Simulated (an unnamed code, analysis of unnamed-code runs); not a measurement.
# MgS (Fm-3m): S_i (8-fold void), q = −2

One charge state (−2) of a self-interstitial in MgS (Fm-3m), run in a cell of 54 host atoms with 1 S put in.

Program: the unnamed code. Level of theory: plane-wave PAW DFT, PBEsol; relaxation and single points of a defect supercell at fixed charge in a uniform background. Results are calculated unless marked as measured.

### 1. The structure

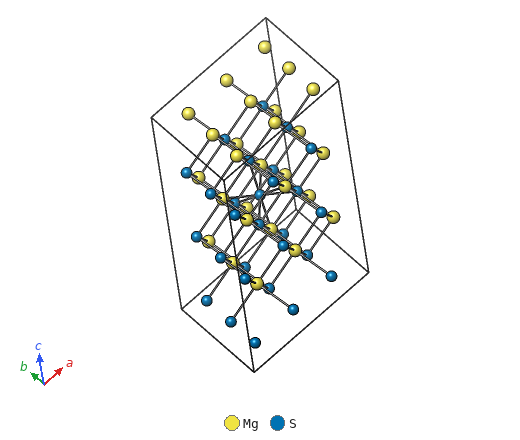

Start, viewed slightly off an axis; magnesium yellow, sulfur blue. Bonds to atoms that aren't drawn are left out.

The cell holds 55 atoms: 27 Mg and 28 S. Cell: a = 10.992 Å, b = 10.992 Å, c = 10.992 Å, α = 60.0°, β = 60.0°, γ = 60.0°. It derives from MgS (space group Fm-3m). Nearest the centre at fractional (0.250, 0.250, 0.917): S55 at 0.00 Å, Mg25 at 2.24 Å, S2 at 2.24 Å, S12 at 2.24 Å, Mg19 at 2.24 Å, Mg7 at 2.24 Å, S24 at 2.24 Å, Mg29 at 2.24 Å. The cell carries charge −2.

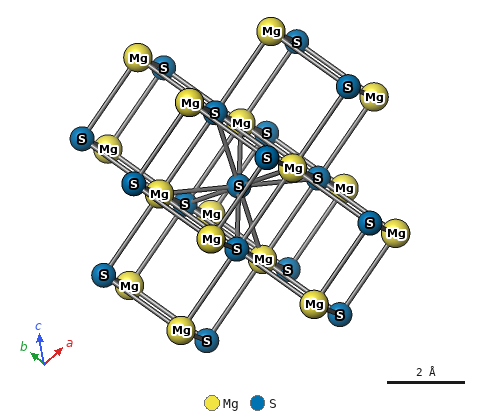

The atoms within 5 Å of the centre.

Coordinates:

```xyz
55
Lattice="0.0000 7.7729 7.7729 7.7729 0.0000 7.7729 7.7729 7.7729 0.0000" Properties=species:S:1:pos:R:3 pbc="T T T"
Mg    0.0000    0.0000    0.0000
S     2.5910    2.5910    2.5910
Mg    2.5910    2.5910    0.0000
S     5.1819    5.1819    2.5910
Mg    5.1819    5.1819    0.0000
S     7.7729    7.7729    2.5910
Mg    2.5910    0.0000    2.5910
S     5.1819    2.5910    5.1819
Mg    5.1819    2.5910    2.5910
S     7.7729    5.1819    5.1819
Mg    7.7729    5.1819    2.5910
S    10.3638    7.7729    5.1819
Mg    5.1819    0.0000    5.1819
S     7.7729    2.5910    7.7729
Mg    7.7729    2.5910    5.1819
S    10.3638    5.1819    7.7729
Mg   10.3638    5.1819    5.1819
S    12.9548    7.7729    7.7729
Mg    0.0000    2.5910    2.5910
S     2.5910    5.1819    5.1819
Mg    2.5910    5.1819    2.5910
S     5.1819    7.7729    5.1819
Mg    5.1819    7.7729    2.5910
S     7.7729   10.3638    5.1819
Mg    2.5910    2.5910    5.1819
S     5.1819    5.1819    7.7729
Mg    5.1819    5.1819    5.1819
S     7.7729    7.7729    7.7729
Mg    7.7729    7.7729    5.1819
S    10.3638   10.3638    7.7729
Mg    5.1819    2.5910    7.7729
S     7.7729    5.1819   10.3638
Mg    7.7729    5.1819    7.7729
S    10.3638    7.7729   10.3638
Mg   10.3638    7.7729    7.7729
S    12.9548   10.3638   10.3638
Mg    0.0000    5.1819    5.1819
S     2.5910    7.7729    7.7729
Mg    2.5910    7.7729    5.1819
S     5.1819   10.3638    7.7729
Mg    5.1819   10.3638    5.1819
S     7.7729   12.9548    7.7729
Mg    2.5910    5.1819    7.7729
S     5.1819    7.7729   10.3638
Mg    5.1819    7.7729    7.7729
S     7.7729   10.3638   10.3638
Mg    7.7729   10.3638    7.7729
S    10.3638   12.9548   10.3638
Mg    5.1819    5.1819   10.3638
S     7.7729    7.7729   12.9548
Mg    7.7729    7.7729   10.3638
S    10.3638   10.3638   12.9548
Mg   10.3638   10.3638   10.3638
S    12.9548   12.9548   12.9548
S     9.0683    9.0683    3.8864
```

Known beforehand: the electronic dielectric constant, 5.53, and the static one, 14.81, from a response run on this crystal (DFPT, PBEsol) at that run's own cell.

The cell's shortest repeat is 11.0 Å.

### 2. Geometry, PBEsol

Each atom starts 0.05 Å or so off its site in a random direction: a symmetric start keeps its symmetry, and would miss off-centre moves and Jahn–Teller distortions. Forces are taken at the zone centre alone. The cell holds 2 electrons more than the neutral one, with a uniform background that keeps it neutral on the whole.

qm2.relax_smeared/input.yaml

```yaml
crystal:
  lattice:
    - [0.0, 2.59095128, 2.59095128]
    - [2.59095128, 0.0, 2.59095128]
    - [2.59095128, 2.59095128, 0.0]
  atoms:
    - { symbol: Mg, position: [0.0, 0.0, 0.0] }
    - { symbol: S, position: [0.5, 0.5, 0.5] }
  supercell: [3, 3, 3]
  defects: [{ interstitial: { symbol: S, position: [0.25, 0.25, 0.916667] } }]
total_charge: -2
basis:
  ecutwfc: 420
  xc_grid: 2
hamiltonian:
  xc: pbesol
kpoints:
  mp_grid: { grid: [1, 1, 1] }
scf:
  occupations: { method: fermi_dirac, width: 0.01 }
  max_iter: 80
output:
  forces: true
  charged_corrections: { epsilon: 5.53, static_epsilon: 14.81 }
relax:
  f_tol: 0.01
  max_steps: 80
  random_displacement: { amplitude: 0.05, seed: 8958 }
checkpoint:
  write: "../qm2.relax_smeared.run"
  compress: false
  write_wavefunctions: true
  write_every: 100000
```

Started as:

```console
$ dft run input.yaml --threads 4 --pin off --max-ram 7536MiB --backend cpu --events-out ev --progress --plain --runs-dir out
```

Numbers of over 12 decimals in the logs are rounded to 6 here.

Log:

```text
[... repeated set-up lines and file paths are left out, and long positions are rounded to six places ...]
Engine: dft, aarch64-unknown-linux-gnu
Pseudopotentials: kind: paw
Pseudopotential: Mg, paw, valence charge 10, recommended cutoff 420 eV (normal), Mg.paw
Pseudopotential: S, paw, valence charge 6, recommended cutoff 420 eV (normal), S.paw
Functional definition: PBEsol
  exchange = pbesol_x
  correlation = pbesol_c
Crystal: 55 atoms, lattice volume = 939.229 Å³
Basis set: ecut = 420 eV, 18197 PW (Γ), exchange–correlation on 150×150×150 points (8 copies of the dense FFT grid, shifted against one another)
Bands: 275, of which v1, the nominal top of the filled ones, is band 220 counted from 1 (219 counted from 0)
Symmetry: 1 space group operations
k-points: 1
Non-local potential: Mg, projectors of the file, l = 0: 3, l = 1: 2, l = 2: 1
Non-local potential: S, projectors of the file, l = 0: 2, l = 1: 2, l = 2: 2
PAW form: soft (Blöchl's): semilocal exchange-correlation on the pseudo side does not see the compensation charge
PAW frozen core: Mg, regenerated for the run's functional, and the local potential with it (the file was generated under x = pbe(κ = 0.804, μ = 0.219515), c = pbe(β = 0.066725))
PAW frozen core: S, regenerated for the run's functional, and the local potential with it (the file was generated under x = pbe(κ = 0.804, μ = 0.219515), c = pbe(β = 0.066725))
PAW one-centre angular grid: Mg, 110 points (default); XC on 64 Gauss nodes
PAW one-centre angular grid: S, 110 points (default); XC on 64 Gauss nodes
Initial density: superposition of atomic densities (neutral atoms scaled as one to the charged cell's electrons: chi_scale 0, normalization atom), corrected by the library's trained network
Initial wavefunctions: pseudopotential atomic-orbital guess
Functional: x = pbesol(κ = 0.804, μ = 0.123457), c = pbesol(β = 0.046)
SCF iter   1: F=—  HF=-76450.317956 eV  |F-HF|=—  |Δ(HF+E_count)|=         —  Δρ=1.20e-2  dr2=1.50e0  ethr=1.77e-3  ⟨swp⟩=6.0  Hψ=1185  notcnv=0  defer=26
preconditioner: auto → Resta (q_TF=auto, 2.404 Å⁻¹)  ε∞=4.2  [insulator: Δε(μ)=1.558 eV  Ē_g=10.187 eV  σ=0.010 eV  W_gap=1.00  n_scr=228 (ndim 8)  ℏωp=18.1 eV  f_vac=0.000  D(μ)=0.00/eV (n_scr^D=0)  ε∞_Penn≈4.2]
SCF iter   2: F=—  HF=-76449.804781 eV  |F-HF|=—  |Δ(HF+E_count)|=   5.13e-1  Δρ=5.56e-3  dr2=3.69e-1  ethr=3.41e-4  ⟨swp⟩=3.0  Hψ=517  notcnv=0  defer=48
SCF iter   3: F=—  HF=-76449.669136 eV  |F-HF|=—  |Δ(HF+E_count)|=   1.36e-1  Δρ=1.35e-3  dr2=3.75e-2  ethr=8.40e-5  ⟨swp⟩=3.0  Hψ=389  notcnv=0  defer=48
SCF iter   4: F=—  HF=-76449.659407 eV  |F-HF|=—  |Δ(HF+E_count)|=   9.73e-3  Δρ=4.54e-4  dr2=4.66e-3  ethr=8.52e-6  ⟨swp⟩=3.0  Hψ=326  notcnv=0  defer=48
SCF iter   5: F=—  HF=-76449.658708 eV  |F-HF|=—  |Δ(HF+E_count)|=   6.99e-4  Δρ=1.50e-4  dr2=1.93e-4  ethr=1.06e-6  ⟨swp⟩=2.0  Hψ=429  notcnv=0  defer=48
SCF iter   6: F=—  HF=-76449.658622 eV  |F-HF|=—  |Δ(HF+E_count)|=   8.68e-5  Δρ=2.24e-5  dr2=5.13e-6  ethr=4.38e-8  ⟨swp⟩=2.0  Hψ=391  notcnv=0  defer=48
SCF iter   7: F=-76449.658621 eV  HF=-76449.658622 eV  |F-HF|=2.66e-7  |Δ(HF+E_count)|=    0.00e0  Δρ=6.14e-6  dr2=4.66e-7  ethr=5.68e-10  ⟨swp⟩=4.0  Hψ=831  notcnv=0
SCF 1 converged in 7 iterations: F = -76449.658621 eV  dr2 = 4.66e-7
  greatest PAW one-centre occupation: 1.000 electrons in one spin orbital (limit 2), on the Mg atom at site 28 (counted from 0), in its partial waves of l = 0
relax step   1: F+E_penalty+E_count = -76449.65862133 eV  Δ(F+E_penalty+E_count) = +0.000e0 eV  max|allowed force component| = 3.060e0 eV/Å  Δτ_max = 0.0000 Å  (7 SCF iters, dr2 threshold 2.50e-6 eV, accepted)
[... the SCF cycles and remarks between the steps are left out from here to the last step ...]
relax step   2: F+E_penalty+E_count = -76453.36053840 eV  Δ(F+E_penalty+E_count) = -3.702e0 eV  max|allowed force component| = 1.888e0 eV/Å  Δτ_max = 0.1945 Å  (5 SCF iters, dr2 threshold 1.00e-4 eV, accepted)
relax step   3: F+E_penalty+E_count = -76455.03442847 eV  Δ(F+E_penalty+E_count) = -1.674e0 eV  max|allowed force component| = 6.560e-1 eV/Å  Δτ_max = 0.1985 Å  (5 SCF iters, dr2 threshold 1.00e-4 eV, accepted)
relax step   4: F+E_penalty+E_count = -76455.36719414 eV  Δ(F+E_penalty+E_count) = -3.328e-1 eV  max|allowed force component| = 8.604e-2 eV/Å  Δτ_max = 0.1504 Å  (5 SCF iters, dr2 threshold 5.19e-5 eV, accepted)
relax step   5: F+E_penalty+E_count = -76455.37196016 eV  Δ(F+E_penalty+E_count) = -4.766e-3 eV  max|allowed force component| = 4.700e-3 eV/Å  Δτ_max = 0.0214 Å  (5 SCF iters, dr2 threshold 4.63e-7 eV, accepted)
iter 1 solved again at ethr=2.22e-11 eV; its pass at ethr=3.10e-3 eV (dr2=9.78e-8 eV) is discarded
SCF iter   1: F=—  HF=-76455.371758 eV  |F-HF|=—  |Δ(HF+E_count)|=         —  Δρ=2.69e-6  dr2=9.78e-8  ethr=2.22e-11  ⟨swp⟩=1.0  Hψ=766  notcnv=0  defer=48
SCF iter   2: F=—  HF=-76455.371960 eV  |F-HF|=—  |Δ(HF+E_count)|=   2.02e-4  Δρ=1.59e-6  dr2=3.24e-8  ethr=2.22e-11  ⟨swp⟩=4.0  Hψ=867  notcnv=0
SCF iter   3: F=-76455.371960 eV  HF=-76455.371960 eV  |F-HF|=1.18e-9  |Δ(HF+E_count)|=   2.42e-9  Δρ=5.30e-7  dr2=4.17e-9  ethr=7.35e-12  ⟨swp⟩=2.0  Hψ=691  notcnv=0
SCF 6 converged in 3 iterations: F = -76455.371960 eV  dr2 = 4.17e-9
relax step   6: F+E_penalty+E_count = -76455.37196018 eV  Δ(F+E_penalty+E_count) = -2.413e-8 eV  max|allowed force component| = 4.714e-3 eV/Å  Δτ_max = 0.0000 Å  (3 SCF iters, accepted)
NSCF: frozen V_eff on 1 k-points
the search or the solves at the SCF's close seem to have found levels that the self-consistency loop had missed (the run counts 1). By its estimate they hold under 1e-12 electrons; where the run keeps them, the occupations were computed again with them
SCF converged after 3 iterations
Free energy (F): -76455.371960 eV
Harris-Foulkes:  -76455.371960 eV  (|F-HF|=1.18e-9)
Internal energy: -76455.371960 eV  (E = F + TS)
E sigma→0 (E₀):  -76455.371960 eV
Fermi energy:    9.206397 eV
--- Per-component energies (eV) ---
  E_band       = -8743.027462
  E_kinetic    = 5184.548779
  E_local      = -44857.159701  (includes V_loc(G=0)·N_el)
  E_nonlocal   = 3387.240214
  E_hartree    = 15982.999764
  E_xc         = -3546.132395
  E_vxc        = -3556.484433  (∫ρ·V_xc dr)
  E_paw        = -23955.162023  (= ΣΔE_a)
  E_vpaw       = -867.172440  (= ΣTr[D̂ρ^β])
  E_aug_tail   = -0.000057  (compensation charges beyond the density's cutoff)
  E_ewald      = -28655.030404
  E_core_change = 3.323862  (= ΣΔE_core)
  E_smearing   = -0.000000  (= −TS)
  E_closure    = -0.000000  (closes the sum)
  E_deformation_potential = -27.818750  (in the stress; not in F)
  Σ components = -76455.371960   (vs F -76455.371960, Δ=0.00e0)
--- Forces (eV/Å), atoms counted from 1 ---
  atom   1  Mg    -0.00042054     0.00003964    -0.00412905
  atom   2  S     -0.00110553     0.00181715    -0.00108156
  [... 3 atoms left out ...]
  atom   6  S      0.00055163    -0.00152034    -0.00234011
  atom   7  Mg     0.00119835    -0.00046966    -0.00190314
  [... 1 atom left out ...]
  atom   9  Mg     0.00381904     0.00024096    -0.00071602
  [... 2 atoms left out ...]
  atom  12  S      0.00046836    -0.00007793     0.00083402
  [... 6 atoms left out ...]
  atom  19  Mg    -0.00083704    -0.00014737    -0.00071924
  [... 4 atoms left out ...]
  atom  24  S     -0.00229182     0.00091662     0.00139084
  atom  25  Mg     0.00052924     0.00120419     0.00100898
  [... 3 atoms left out ...]
  atom  29  Mg    -0.00220844     0.00198337     0.00239839
  [... 25 atoms left out ...]
  atom  55  S      0.00036815    -0.00060875    -0.00031113
  max |Σ_I F_I| component: 9.41e-6 eV/Å
--- Charged-cell corrections in eV (Makov–Payne, q = -2.000 e, ε = 14.810) ---
  F (periodic)     = -76455.371960  (uncorrected; the corrections below are reported, never added to it)
  E_corr1          = +0.573512  (monopole, q²α_M/2εL)
  F Makov-Payne    = -76454.798448  (F + E_corr1; no measured alignment; for a localised charge, not one spread in a band: unchecked)
  no potential alignment in this run, which stands beside a crystal: run the host's input off dft write-host-input, and read the two finished runs by dft place-levels (neither reads a slab, a wire or a sheet, whose cell leaves a vacuum)
--- Band table (eV) ---
  k-point 0: bands = ["-68.0424", "-68.0423", "-68.0422", "-68.0420", [... 267 left out ...] "14.1843", "14.2737", "14.2739", "14.2742"]
--- Relaxed structure (6 steps of the walk, 6 accepted, 0 SCFs on fresh bases) ---
  F+E_penalty+E_count = -76455.37196018 eV   max|allowed force component| = 4.714e-3 eV/Å
  atoms:
    - { symbol: Mg, position: [-0.001056, -0.001226, -0.003767] }
    - { symbol: S, position: [0.148836, 0.148955, 0.219925] }
    [... 3 atoms left out ...]
    - { symbol: S, position: [0.149185, 0.148885, 0.814219] }
    - { symbol: Mg, position: [-0.010052, 0.337086, 0.002720] }
    [... 1 atom left out ...]
    - { symbol: Mg, position: [-0.001255, 0.330653, 0.338505] }
    [... 2 atoms left out ...]
    - { symbol: S, position: [0.148866, 0.554110, 0.814458] }
    [... 6 atoms left out ...]
    - { symbol: Mg, position: [0.337394, -0.010353, 0.002624] }
    [... 4 atoms left out ...]
    - { symbol: S, position: [0.554355, 0.148579, 0.814984] }
    - { symbol: Mg, position: [0.337295, 0.336660, 0.002759] }
    [... 3 atoms left out ...]
    - { symbol: Mg, position: [0.336505, 0.337102, 0.655482] }
    [... 25 atoms left out ...]
    - { symbol: S, position: [0.250363, 0.250051, 0.915893] }
```

Wall time 48 s (4 threads of Arm Neoverse N1, shared host); peak memory 1.1 GiB.

The steps of the relaxation:

```
step  energy less that of the first step (eV)  largest force component (eV/Å)
   1                                   0.0000                          3.0603
   2                                  -3.7019                          1.8882
   3                                  -5.3758                          0.6560
   4                                  -5.7086                          0.0860
   5                                  -5.7133                          0.0047
   6                                  -5.7133                          0.0047
```

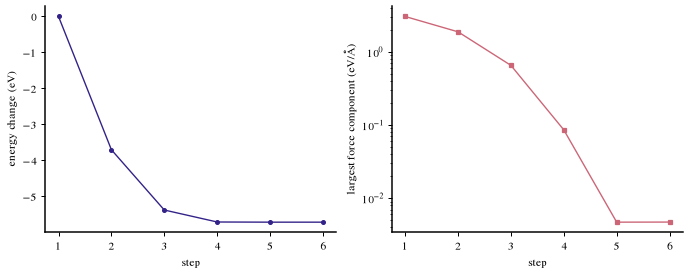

Energy and largest force along the relaxation.

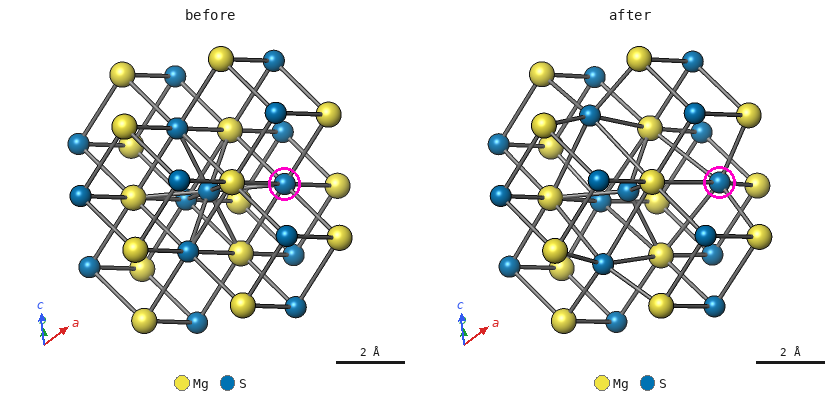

Before and after: the atoms that start within 5 Å of the centre. S24, which moves most, is ringed if it is among them.

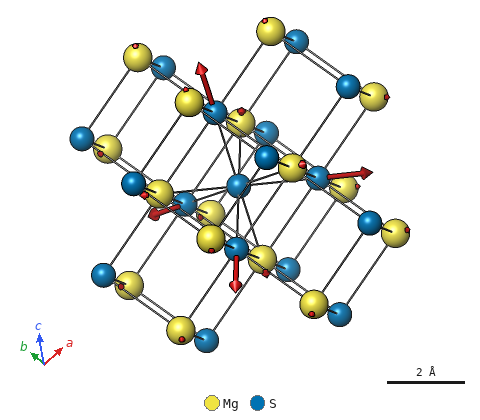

Displacements in the relaxation from the typed sites near the centre, exaggerated, the mean shift taken out; the longest in the cell stands for 0.49 Å.

The atoms that moved most (Å, from the sites as typed, ahead of the random displacement, the mean shift of all atoms taken out):

```
atom      dx      dy      dz  length
 S24  -0.278   0.284   0.279   0.485
  S6  -0.282  -0.281  -0.277   0.485
  S2   0.281   0.279  -0.280   0.485
 S12   0.279  -0.281   0.279   0.484
Mg19  -0.055   0.056  -0.052   0.094
Mg29  -0.053  -0.059   0.051   0.094
Mg25   0.052   0.056   0.053   0.093
 Mg7   0.055  -0.053  -0.052   0.093
```

The largest force component ends at 0.0047 eV/Å, within the tolerance of 0.01 eV/Å. The energy fell by 5.71 eV, counted from the randomly displaced start.

Neighbours of S55 at the end:

```csv
atom,distance (Å)
Mg19,2.337
Mg25,2.337
Mg29,2.337
Mg7,2.337
S24,2.728
S6,2.729
S2,2.729
S12,2.729
```

[end of part 1 of 2]

[Logs are printed without paths, hosts, clocks, repeated set-up lines and the standing remarks that a program may print on its own settings, such as how far it seeks lower states.]

[Hosts, paths, dates, database ids (printed as entryN), source tags and the programs' standing remarks are cut or masked in the printed files.]

[A defect's name tells the site on which it was built; relaxed atoms can leave that site.]

[For some hosts the program warned that the k-mesh of the response run may be too coarse for force constants and the static dielectric constant; such warnings are not shown here.]
